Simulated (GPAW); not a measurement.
**Br K ELNES/XANES of CsBr (Pm-3m) from DFT**

Aim: the dependence of the Br K near-edge features of CsBr (Pm-3m) on volume.

Calculated with GPAW 26.7.0; X-ray absorption from dipole matrix elements to empty bands, plane-wave PAW PBE.

The database entry behind the starting cell differs from later determinations by our own check (0.1 to 0.3 % short, probably kX units), so it need not match the best structure at ambient conditions.

## 1. Set-up

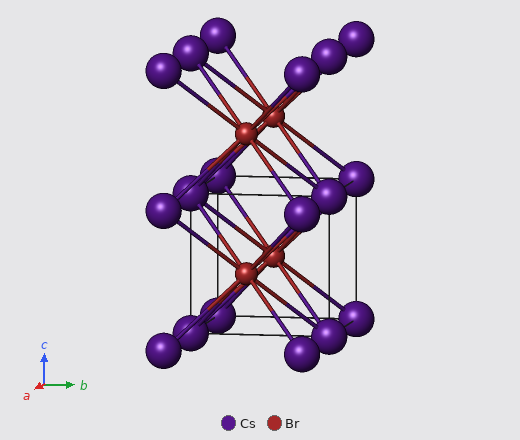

Start, viewed slightly off an axis; caesium purple, bromine red. 2×1×2 cells are drawn. Some periodic images of atoms are drawn too.

Coordinates:

```cif
data_structure
_symmetry_space_group_name_H-M 'P 1'
_symmetry_Int_Tables_number 1
_cell_length_a 4.2860
_cell_length_b 4.2860
_cell_length_c 4.2860
_cell_angle_alpha 90.000
_cell_angle_beta 90.000
_cell_angle_gamma 90.000
_cell_volume 78.73
loop_
_atom_site_label
_atom_site_type_symbol
_atom_site_fract_x
_atom_site_fract_y
_atom_site_fract_z
_atom_site_occupancy
Cs1 Cs 0.00000 0.00000 0.00000 1
Br2 Br 0.50000 0.50000 0.50000 1
```

## 2. Ground state of the crystal

A plain self-consistent run shows whether there is a gap, which decides the set-up of the core-hole run.

Contents of scf.py:

```python
import numpy as np
from ase import Atoms
from ase.parallel import parprint, paropen
from gpaw import GPAW, PW, FermiDirac, Mixer, MixerDif, setup_paths
from gpaw.test import gen
setup_paths.insert(0, '.')
gen('Br', name='nch1s', xcname='PBE', corehole=(1, 0, 0), write_xml=True)
from gpaw.mpi import world
world.barrier()

atoms = Atoms('CsBr',
    cell=[[4.286, 0, 0],
     [0, 4.286, 0],
     [0, 0, 4.286]],
    scaled_positions=[[0, 0, 0],
     [0.5, 0.5, 0.5]],
    pbc=True)
atoms.calc = calc = GPAW(legacy_gpaw=True, mode=PW(430), xc='PBE', setups={1: 'nch1s'},
    kpts={'size': (6, 6, 6), 'gamma': True}, occupations=FermiDirac(0.05),
    charge=0, mixer=Mixer(0.1, 5, 50), maxiter=150,
    convergence={'density': 0.0001}, txt='scf.txt')
energy = atoms.get_potential_energy() + calc.get_reference_energy()
ef = calc.get_fermi_level()
out = dict(energy=energy, fermi=ef, forces=atoms.get_forces().tolist())
parprint(f'all-electron energy {energy:.4f} eV, Fermi level {ef:.4f} eV')
ev = np.array([[calc.get_eigenvalues(k, s) for k in range(len(calc.get_ibz_k_points()))] for s in range(calc.get_number_of_spins())])
out['homo'], out['lumo'], out['counts'] = ev[ev < ef].max(), ev[ev > ef].min(), sorted(set((ev < ef).sum((0, 2)).tolist()))
out['filled'] = (ev[:, 0] < ef).sum(1).tolist()
import json
with paropen('out.json', 'w') as f:
    json.dump(out, f)
```

On the command line:

```console
> OMP_NUM_THREADS=1 mpirun -n 2 gpaw python scf.py
```

Numbers of over 12 decimals in the logs are rounded to 6 here.

Output:

```text
Input parameters:
  convergence: {density: 0.0001}
  kpts: {gamma: True,
         size: (6, 6, 6)}
  maxiter: 150
  mixer: {backend: pulay,
          beta: 0.1,
          method: separate,
          nmaxold: 5,
          weight: 50}
  mode: {ecut: 430.0,
         name: pw}
  occupations: {fixmagmom: False,
                name: fermi-dirac,
                width: 0.05}
  setups: {1: nch1s}
  xc: PBE

Initialize ...

[... PAW data sets ...]

Reference energy: -282702.325093  # eV

Spin-paired calculation

[... convergence settings ...]
Symmetries present (total): 48
  [... symmetry matrices ...]

216 k-points: 6 x 6 x 6 Monkhorst-Pack grid + [1/12,1/12,1/12]
20 k-points in the irreducible part of the Brillouin zone
       k-points in crystal coordinates                weights
   0:     0.00000000    0.00000000    0.00000000          1/216
   1:     0.16666667    0.00000000    0.00000000          6/216
   2:     0.16666667    0.16666667    0.00000000         12/216
   3:     0.16666667    0.16666667    0.16666667          8/216
   4:     0.33333333    0.00000000    0.00000000          6/216
   5:     0.33333333    0.16666667    0.00000000         24/216
   6:     0.33333333    0.16666667    0.16666667         24/216
   7:     0.33333333    0.33333333    0.00000000         12/216
   8:     0.33333333    0.33333333    0.16666667         24/216
   9:     0.33333333    0.33333333    0.33333333          8/216
          ...
  19:     0.50000000    0.50000000    0.50000000          1/216

Wave functions: Plane wave expansion
  Cutoff energy: 430.000 eV
  Number of coefficients (min, max): 1568, 1628
  Pulay-stress correction: 0.000000 eV/Ang^3 (de/decut=0.000000)
  Using FFTW library
  Wavefunction extrapolation:
    Improved wavefunction reuse through dual PAW basis

Occupation numbers: Fermi-Dirac:
  width: 0.0500  # eV

Eigensolver
   Davidson(niter=2)

Densities:
  Coarse grid: 21*21*21 grid
  Fine grid: 42*42*42 grid
  Total Charge: 0.000000

Density mixing:
  Method: separate
  Backend: pulay
  Linear mixing parameter: 0.1
  old densities: 5
  Width of damping distribution: 1.1
  Damping of long wavelength oscillations: 50

[... Hamiltonian set-up ...]
Number of atoms: 2
Number of atomic orbitals: 9
Number of bands in calculation: 9
Number of valence electrons: 16
Bands to converge: occupied

... initialized

Initializing position-dependent things.

Density initialized from atomic densities
Creating initial wave functions:
  9 bands from LCAO basis set

Positions:
   0 Cs     0.000000    0.000000    0.000000    ( 0.0000,  0.0000,  0.0000)
   1 Br     2.143000    2.143000    2.143000    ( 0.0000,  0.0000,  0.0000)

Unit cell:
           periodic     x           y           z      points  spacing
  1. axis:    yes    4.286000    0.000000    0.000000    21     0.2041
  2. axis:    yes    0.000000    4.286000    0.000000    21     0.2041
  3. axis:    yes    0.000000    0.000000    4.286000    21     0.2041

  Lengths:   4.286000   4.286000   4.286000
  Angles:   90.000000  90.000000  90.000000

Effective grid spacing dv^(1/3) = 0.2041

iter:   1    -6.306740
iter:   2    -6.186273   -2.34  -1.22
iter:   3    -5.971140   -1.86  -1.30
iter:   4    -5.963133   -2.78  -1.60
iter:   5    -5.964280   -3.08  -1.74
iter:   6    -5.962577c  -4.44  -2.24
iter:   7    -5.961130c  -3.70  -2.31
iter:   8    -5.961776c  -4.09  -2.39
iter:   9    -5.961540c  -5.17  -2.54
iter:  10    -5.961492c  -5.85  -2.63
iter:  11    -5.961232c  -4.14  -2.65
iter:  12    -5.961200c  -5.88  -3.30
iter:  13    -5.961200c  -7.15  -3.63
iter:  14    -5.961205c  -6.45  -3.63
iter:  15    -5.961200c  -6.15  -3.60
iter:  16    -5.961200c  -7.78c -4.25c

Converged after 16 iterations.

Dipole moment: (-0.000000, -0.000000, -0.000000) |e|*Ang

Energy contributions relative to reference atoms: (reference = -282702.325093)

Kinetic:         +8.986641
Potential:       -8.092626
External:        +0.000000
XC:              -6.765835
Entropy (-ST):   +0.000000
Local:           -0.089380
SIC:             +0.000000
--------------------------
Free energy:     -5.961200
Extrapolated:    -5.961200

Showing only first 2 kpts
 Kpt  Band  Eigenvalues  Occupancy
  0     6      2.26779    2.00000
  0     7      2.26779    2.00000
  0     8      6.79879    0.00000

  1     6      2.21694    2.00000
  1     7      2.21694    2.00000
  1     8      7.45241    0.00000

Fermi level: 4.04855

Gap: 4.531 eV
Transition (v -> c):
  (s=0, k=0, n=7, [0.00, 0.00, 0.00]) -> (s=0, k=0, n=8, [0.00, 0.00, 0.00])
No difference between direct/indirect transitions

Forces in eV/Ang:
  0 Cs   -0.00000    0.00000    0.00000
  1 Br   -0.00000   -0.00000   -0.00000
Scalar-relativistic atomic PBE calculation for Br (Bromine, Z=35)
Core hole in 1s state (1s occupation: 2.0)
600 radial gridpoints.
|------------------------------------------------|
|------------------------------------------------|
[... the atom generator's iteration count ...]

Energy contributions:
-------------------------
Kinetic:    +2660.719673
XC:           -92.076357
Potential:  -5174.252914
-------------------------
Total:      -2605.609598

state      eigenvalue         ekin         rmax
-----------------------------------------------
1s^2.0 :  -489.075600   624.441945        0.028
2s^2.0 :   -63.658309   122.285581        0.159
2p^6.0 :   -56.176442   118.783820        0.127
3s^2.0 :    -8.744304    29.230806        0.484
3p^6.0 :    -6.376294    26.535940        0.481
3d^10.0:    -2.451924    21.461596        0.431
4s^2.0 :    -0.739423     4.268004        1.420
4p^5.0 :    -0.288869     2.746496        1.669
-----------------------------------------------
(units: Bohr and Hartree)

Generating PAW setup
Kinetic energy of the core from tauc = 2673.310105
Cutoffs:
rc(s)=2.100
rc(p)=2.100
rc(d)=2.100
rc(vbar)=1.890
rc(comp)=2.100
rc(nct)=2.100

Kinetic energy of the core states: 2638.451183
Charge: 0.0
Core electrons: 28.0
Valence electrons: 7.0
Pseudo-core charge: 0.341532
Shape function alpha=2.268
Pseudo-electron charge 7.967037
state    eigenvalue         norm
--------------------------------
4s(2) :    -0.739423     1.281786
*s    :     0.260577
4p(5) :    -0.288869     1.012387
*p    :     0.711131
*d    :     0.000000
--------------------------------

Diagonalizing with gridspacing h=0.050

state   all-electron     PAW
-------------------------------
4s:      -0.739423    -0.739830
4p:      -0.288869    -0.289260
*d:                    0.042394
*f:                    0.074501
-------------------------------
all-electron energy -282708.2863 eV, Fermi level 4.0485 eV
```

Wall time 5.4 s (2 MPI ranks of Arm Neoverse V2, shared host); peak memory 0.16 GiB; 11 s of CPU time.

The mesh shows a gap of 4.53 eV, so the hole is first treated in a charged cell, without the excited electron.

## 3. Supercell without a hole, the energy reference

The photon energy needs a difference of total energies, so the cell and mesh of the coming hole run are first run without a hole.

Changes to scf.py since step 2:

```diff
@@ -10,11 +10,13 @@
 
-atoms = Atoms('CsBr',
-    cell=[[4.286, 0, 0],
-     [0, 4.286, 0],
-     [0, 0, 4.286]],
+atoms = Atoms('Cs2Br2',
+    cell=[[4.286, 0, 4.286],
+     [0, 4.286, 4.286],
+     [-4.286, 0, 4.286]],
     scaled_positions=[[0, 0, 0],
-     [0.5, 0.5, 0.5]],
+     [0.5, 0, 0.5],
+     [0.25, 0.5, 0.75],
+     [0.75, 0.5, 0.25]],
     pbc=True)
-atoms.calc = calc = GPAW(legacy_gpaw=True, mode=PW(430), xc='PBE', setups={1: 'nch1s'},
-    kpts={'size': (6, 6, 6), 'gamma': True}, occupations=FermiDirac(0.05),
+atoms.calc = calc = GPAW(legacy_gpaw=True, mode=PW(430), xc='PBE', setups={2: 'nch1s'},
+    kpts={'size': (4, 4, 4), 'gamma': True}, occupations=FermiDirac(0.02),
     charge=0, mixer=Mixer(0.1, 5, 50), maxiter=150,
```

Output:

```text
Input parameters:
  convergence: {density: 0.0001}
  kpts: {gamma: True,
         size: (4, 4, 4)}
  maxiter: 150
  mixer: {backend: pulay,
          beta: 0.1,
          method: separate,
          nmaxold: 5,
          weight: 50}
  mode: {ecut: 430.0,
         name: pw}
  occupations: {fixmagmom: False,
                name: fermi-dirac,
                width: 0.02}
  setups: {2: nch1s}
  xc: PBE

Initialize ...

[...]
4s(2) :    -0.739423     1.281786
*s    :     0.260577
4p(5) :    -0.288869     1.012387
*p    :     0.711131
*d    :     0.000000
--------------------------------

Diagonalizing with gridspacing h=0.050

state   all-electron     PAW
-------------------------------
4s:      -0.739423    -0.739830
4p:      -0.288869    -0.289260
*d:                    0.042394
*f:                    0.074501
-------------------------------
all-electron energy -565416.5725 eV, Fermi level 4.0485 eV
[key lines of the parts left out:]
Converged after 21 iterations.
Dipole moment: (-0.000000, -0.000000, 0.000000) |e|*Ang
Free energy:    -11.923182
Fermi level: 4.04851
```

Elapsed: 11 s, on 2 MPI ranks; peak memory 0.2 GiB; 21 s of CPU time.

Reference energy: -565416.573 eV with the cores included.

[end of part 1 of 3]

[Banner, clock and machine lines of the logs are left out without a mark of their own.]

[Logs are printed without paths, hosts, clocks, repeated set-up lines and the standing remarks that a program may print on its own settings, such as how far it seeks lower states.]

[Hosts, paths, dates, database ids (printed as entryN), source tags and the programs' standing remarks are cut or masked in the printed files.]

[Lists of maxima count a maximum above −3 eV only where it reaches 4 % of the highest in the window and stands out from its surroundings by 2 % of it (1.5 % where it reaches 55 %); shoulders and weaker maxima are passed over, and of the rest the first, up to two pre-edge ones and the few strongest are named.]
